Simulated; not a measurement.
# Light absorbed by a sheet of TiSe₂

A sheet of TiSe₂, a = 3.493 Å in the plane. Its cell was built from a single layer of TiS₂, with all S replaced by Se. The run used LDA, for independent particles, on a mesh of 27 × 27 × 1 k-points, with Gaussian lines of 0.17 eV full width. The curve is for a free sheet in a vacuum, with light falling on it at a right angle.

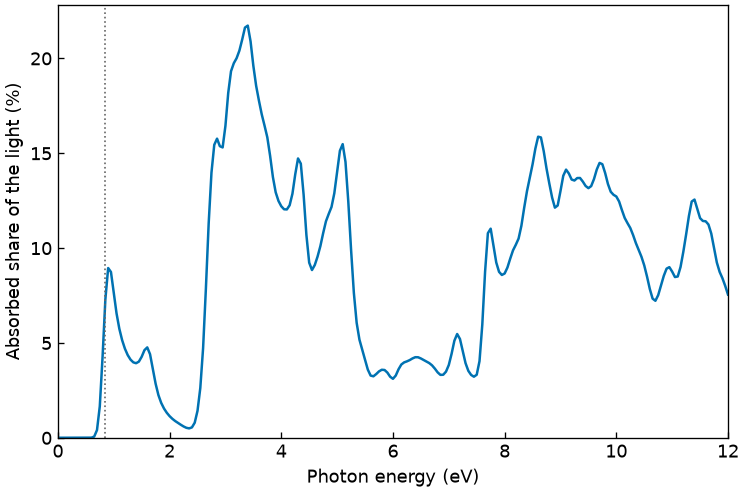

The dotted line marks the smallest vertical gap on the mesh, 0.84 eV. In the range drawn absorption is strongest at 3.4 eV, where the sheet takes up 21.7 % of the light. The first maximum lies at 0.9 eV with 9.1 %. At 2 eV it absorbs 1.1 %.

The attraction between electron and hole, which binds excitons especially strongly in sheets, is left out. Local fields are left out too. The smallest gap of all, 0.51 eV on the mesh, is indirect; the weak absorption that sets in there needs phonons and is missing here. LDA as a rule gives too small a gap, which the missing attraction, strong in sheets, offsets in part. Whether the sheet is stable in this form isn't tested.

Values given without a source come from calculations.

Measured cost: 49 s on 4 threads of AMD EPYC 7R13 (Zen 3), shared host (SCF and optical response, LDA, TiSe2, 3 atoms, k-mesh 15×15×1, cutoff 420 eV, dense mesh 27×27×1).
